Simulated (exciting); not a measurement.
# The F K absorption edge of BeF₂: the core exciton

BeF₂, hexagonal, space group P6₂22 (No. 180), a = 4.900 Å and c = 5.380 Å. The absorbing F atom has two Be at 1.55 Å as nearest neighbours. The all-electron program exciting solved the Bethe–Salpeter equation for the F K edge on LDA bands, with 38 empty bands on 3 × 3 × 3 k-points and a Lorentzian half width of 0.45 eV. The curves differ in how much of the interaction between the excited electron and the core hole they keep.

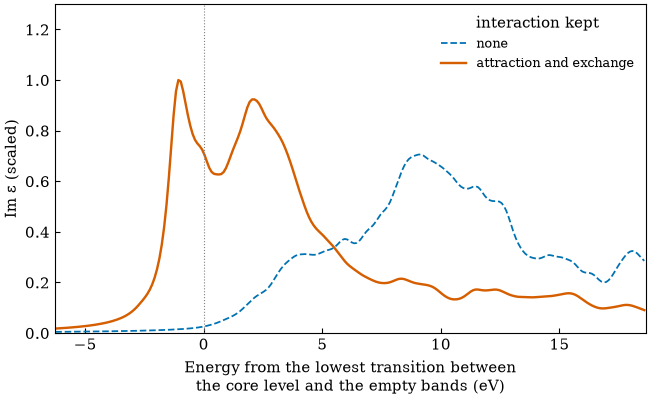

In the range drawn the curve without any interaction is highest at 9.1 eV, the one with the full interaction at −1.0 eV. Of the absorption drawn, the part below 3 eV rises from 5 to 53 %: the attraction between the electron and the hole moves weight down. The maximum at −1.0 eV lies under the onset: there the electron is bound to the core hole. On 27 k-points such energies aren't converged. Small wiggles at higher energy come partly from the coarse mesh.

Unless a measurement is named, the values are calculated.

Measured cost of the runs behind these results (exciting, LDA, LAPW, BeF2, 9 atoms, k-mesh 3×3×3), on shared hosts:

| run | empty bands | hardware | wall time |
| --- | --- | --- | --- |
| SCF | – | 2 MPI ranks of Arm Neoverse V2 | 2.2 min |
| core-level BSE | 38 | 2 MPI ranks of Arm Neoverse V2 | 22 min |
| independent-particle core spectrum, from stored matrix elements | 38 | 2 threads of Arm Neoverse V2 | 1.5 s |

Each time is that of one step. Some steps read the files of earlier runs, which need not all be listed here.
